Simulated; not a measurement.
# Structure of Ca₂CdAs₂

Ca₂CdAs₂ in the orthorhombic space group Cmc2₁, with a = 4.282 Å, b = 16.248 Å and c = 7.073 Å. The picture shows the structure after relaxing cell and atoms with PBEsol.

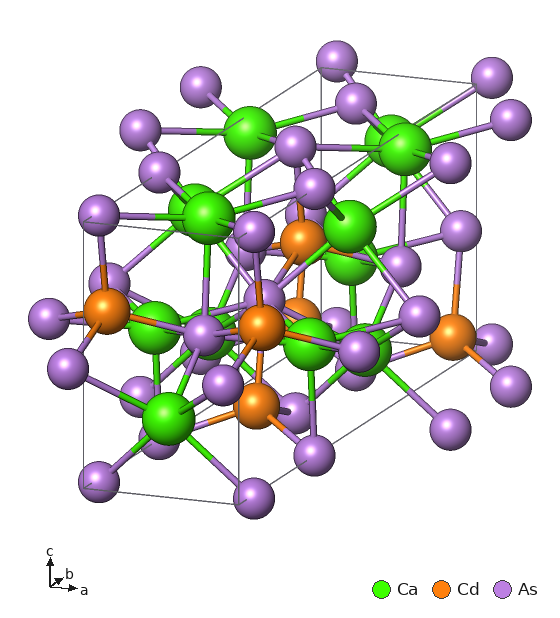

The frame is the conventional cell. Atoms beyond the cell are drawn where they complete the neighbours of those inside.

Around each Ca lie five As, at the corners of a square pyramid, 2.91–3.09 Å away. Each Cd has four As neighbours, two at 2.64 Å and two at 2.73–2.79 Å, at the corners of a distorted tetrahedron. The CaAs₅ square pyramids share edges and corners with one another. The CdAs₄ tetrahedra share corners with one another. Taken together, the bonds run through the whole crystal in three dimensions.

The conventional cell holds 4 formula units in 492.2 Å³, which makes a density of 4.62 g/cm³. The run says nothing on whether this crystal structure is the stable one.

Cost of the run (cell relaxation, PBEsol, Ca2CdAs2, 10 atoms, k-mesh 7×7×4, cutoff 420 eV): 7.4 min of wall time on 1 thread of Arm Neoverse V2, shared host.
